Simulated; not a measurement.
## Single-point calculation of Si₂NH₈Cl₃O

System: Si₂NH₈Cl₃O.
Method: RKS PBE0-D4/def2-TZVPP.

The geometry is the product side of a reaction. The reaction was set up to form Si1–N7, H6–O9 and Si2–H8 and to break Si1–Si2, H6–N7 and H8–O9 (atoms counted from 1 in the order of the input); sticks are drawn by distance alone. The geometry comes from this level: PBE0-D4/def2-TZVP.

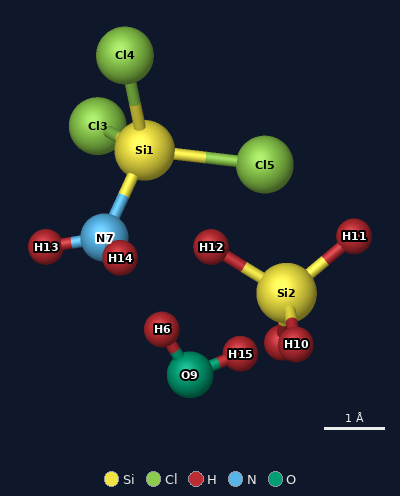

Figure 1. The input geometry (ball-and-stick view, seen at a tilt; atoms are numbered from 1 in the order of the input). Bond lengths as drawn: Cl–Si 2.03 to 2.04 Å, H–N 1.01 Å, H–O 0.96 to 0.97 Å, H–Si 1.48 to 1.49 Å and N–Si 1.70 Å.

**The input**
```yaml
crystal:
  periodic: [false, false, false]
  atoms:
    - {symbol: Si, position_ang: [-1.497456, 1.380807, -0.504132]}
    - {symbol: Si, position_ang: [0.876459, -2.428534, -0.577039]}
    - {symbol: Cl, position_ang: [-2.295096, 3.028970, 0.361424]}
    - {symbol: Cl, position_ang: [-2.233601, 1.216520, -2.394296]}
    - {symbol: Cl, position_ang: [-2.059941, -0.295569, 0.500556]}
    - {symbol: H, position_ang: [0.737366, 1.058865, 1.564661]}
    - {symbol: N, position_ang: [0.191618, 1.520412, -0.404414]}
    - {symbol: H, position_ang: [1.115587, -1.830143, 0.758395]}
    - {symbol: O, position_ang: [1.066178, 0.753679, 2.421118]}
    - {symbol: H, position_ang: [2.032296, -3.269434, -0.976180]}
    - {symbol: H, position_ang: [-0.363501, -3.241777, -0.569204]}
    - {symbol: H, position_ang: [0.723438, -1.332150, -1.574848]}
    - {symbol: H, position_ang: [0.598422, 2.430516, -0.566424]}
    - {symbol: H, position_ang: [0.753214, 0.788927, -0.819425]}
    - {symbol: H, position_ang: [0.355019, 0.218912, 2.779709]}
basis:
  gaussian: {orbitals: def2-TZVPP}
hamiltonian: {xc: pbe0, dispersion: d4}
output: {orbitals: {seedname: orbitals}}
```

Run on 4 CPU threads, shared host.

Command:
```bash
dft run in.yaml --threads 4 --pin off --events-out ev --progress --plain --max-ram 66560MiB --backend cuda --devices 0, --max-vram 37GiB
```

**What the program printed**
```
Functional definition: PBE0
  name "PBE0"
  cite "Adamo & Barone, J. Chem. Phys. 110, 6158 (1999) doi:10.1063/1.478522"
  cite "Perdew, Burke & Ernzerhof, Phys. Rev. Lett. 77, 3865 (1996) doi:10.1103/PhysRevLett.77.3865"
  parent pbe
  parameter a = 0.25
  parameter kappa = 0.804
  parameter beta = 0.06672455060314922
  exchange = (1 - a)*pbe_x(kappa = kappa, mu = beta*pi^2/3) + a*exact_x
  correlation = pbe_c(beta = beta)
2335 factors; their error is unknown
mean field evaluation 1: about -56966.5526 eV, gradient 7.5e1 eV
mean field evaluation 2: about -56955.7526 eV, gradient 1.0e2 eV
mean field evaluation 4: about -56976.0081 eV, gradient 3.0e0 eV
mean field evaluation 8: about -56976.0230 eV, gradient 5.4e-2 eV
mean field evaluation 16: about -56976.1591 eV, gradient 1.0e-4 eV
mean field -56976.15912499 eV, -2093.8352280155 hartree, gradient 2.2e-5 eV, S^2 0.000000; 0 other end points of the search recorded, 0 dependent functions left out
reference -56976.15916720 eV, -2093.8352295669 hartree; 51, 51 occupied and 333, 333 virtual orbitals, 2335 factors
Total energy: -56976.56981601 eV, -2093.8503206322 hartree
```

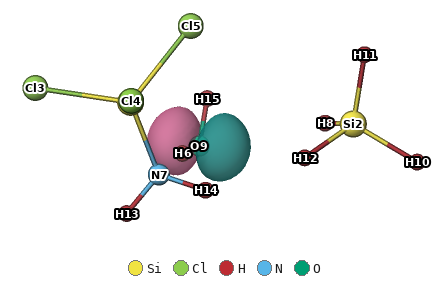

Figure 2. One frontier orbital at ±0.3 Å⁻³ᐟ² (teal and pink are the two phases), seen from the side. The HOMO, at −8.42 eV.

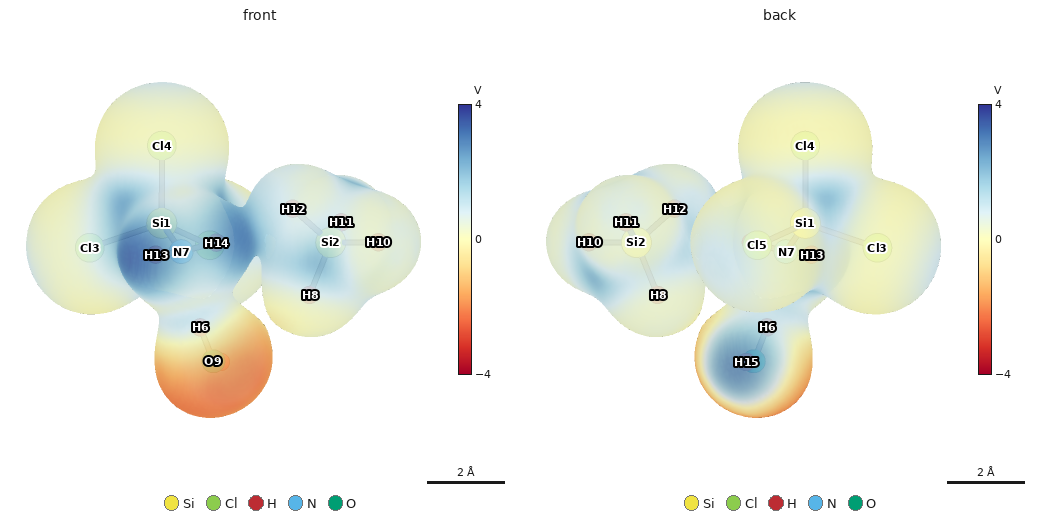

Figure 3. The electrostatic potential painted on the density surface at 0.004 e/bohr³, seen face on and from behind; red is negative and blue positive.

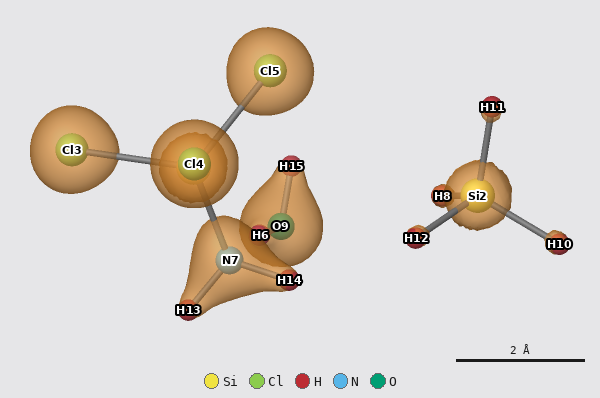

Figure 4. Isosurface of the total electron density at 1.5 e/Å³ (orange), seen from the side. At this value the surface falls into eleven separate pieces. It is pinched off along the N···H (2.09 Å), Si–N (1.70 Å) and Si–Cl (2.03 Å) contacts. On the grid the lowest density along these lines, outside the cores, is 0.15 e/Å³ (N···H, 2.09 Å), 1 e/Å³ (Si–N, 1.70 Å), 0.73 e/Å³ (Si–Cl, 2.03 Å) and 2.5 e/Å³ (O–H, 0.96 Å).

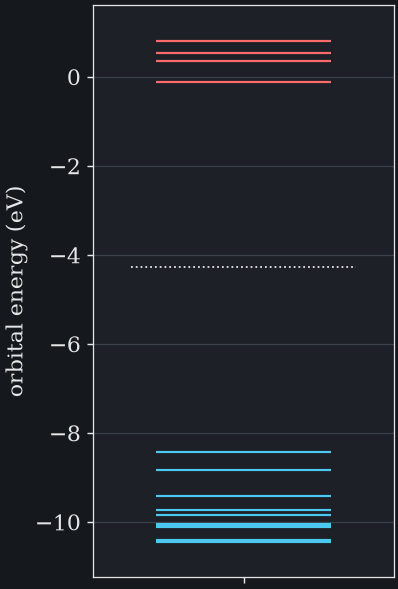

Figure 5. Orbital energies near the frontier; the dotted line parts filled from empty levels, and levels within 0.02 eV of each other stand side by side. Highest filled −8.42 eV, lowest empty −0.12 eV, 8.30 eV apart.

**Key numbers**

| quantity | value |
| --- | --- |
| outcome | converged |
| total energy | −56976.5698 eV |
| mean-field energy | −56976.1592 eV |
| dispersion energy | −0.4106 eV |
| SCF solution under orbital rotations | stable |
| HOMO | −8.42 eV |
| LUMO | −0.12 eV |
| wall time | 3.7 s (CPU time 5 s) |
| peak memory | 0.89 GiB |

Hardware used: one NVIDIA H100 GPU, with 4 threads of AMD EPYC 7R13. The machine and GPU were shared with other jobs. The program was a development build.
